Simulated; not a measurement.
**AlSiH₅: single-point calculation**

- system: AlSiH₅
- method: RKS PBE-QIDH (frozen core)/def2-TZVPP

The geometry comes from this level: PBE0-D4/def2-TZVP.

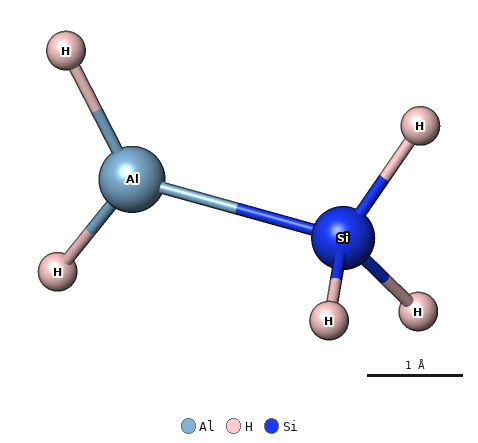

**Figure 1.** The structure as given in the input (ball-and-stick view, seen at a tilt). Sticks mark near contacts. Bond lengths as drawn: Al–H 1.59 Å, Al–Si 2.46 Å and H–Si 1.49 Å.

Input file:
```yaml
crystal:
  periodic: [false, false, false]
  atoms:
    - {symbol: Al, position_ang: [-0.906966, 1.697955, 0.379341]}
    - {symbol: H, position_ang: [-0.022327, 2.451824, 1.462428]}
    - {symbol: H, position_ang: [-2.369241, 1.223761, 0.779964]}
    - {symbol: Si, position_ang: [-0.037845, 1.321441, -1.887489]}
    - {symbol: H, position_ang: [-0.685916, 0.166663, -2.571323]}
    - {symbol: H, position_ang: [1.434746, 1.089494, -1.898661]}
    - {symbol: H, position_ang: [-0.295114, 2.529632, -2.727260]}
basis:
  gaussian: {orbitals: def2-TZVPP}
hamiltonian: {xc: {name: PBE-QIDH}}
```

Hardware: 8 threads of Arm Neoverse V1, 23 GiB of memory available, shared host.

Launch command:
```bash
dft run in.yaml --threads 8 --pin off --events-out ev --progress --plain --max-ram 19148MiB
```

What the program printed:
```
Functional definition: PBE-QIDH
  name "PBE-QIDH"
  cite "Brémond, Sancho-García, Pérez-Jiménez & Adamo, J. Chem. Phys. 141, 031101 (2014) doi:10.1063/1.4890314"
  cite "Perdew, Burke & Ernzerhof, Phys. Rev. Lett. 77, 3865 (1996) doi:10.1103/PhysRevLett.77.3865"
  parameter a = 3^(-1/3)
  parameter c = 1/3
  exchange = (1 - a)*pbe_x + a*exact_x
  correlation = (1 - c)*pbe_c + c*(mp2_os + mp2_ss)
872 factors; integrals over basis functions are off by at most 1.1e-3 eV
mean field evaluation 1: about -14541.4426 eV, gradient 1.0e1 eV
mean field evaluation 2: about -14541.4407 eV, gradient 1.0e1 eV
mean field evaluation 4: about -14541.9581 eV, gradient 1.0e0 eV
mean field evaluation 8: about -14541.9615 eV, gradient 6.9e-3 eV
mean field evaluation 16: about -14541.9615 eV, gradient 7.2e-6 eV
mean field -14541.96145294 eV, -534.4072265001 hartree, gradient 7.2e-6 eV, S^2 0.000000; 0 other end points of the search recorded, 0 dependent functions left out
10 core orbitals not correlated: weight in the atoms' cores, before any rotation towards them, 1.000 or more for the frozen orbitals, at most 0.000 for the correlated occupied ones
reference -14541.96146742 eV, -534.4072270321 hartree; 6, 6 occupied and 138, 138 virtual orbitals, 872 factors
second order -6.70122717 eV of doubles, -0.00000000 eV of singles
Total energy: -14544.19520981 eV, -534.4893155508 hartree
```

Key numbers:

```csv
quantity,value
outcome,converged
total energy,−14544.1952 eV
mean-field energy,−14541.9615 eV
SCF solution under orbital rotations,stable
wall time,0.8 s (CPU time 5 s)
peak memory,0.57 GiB
```
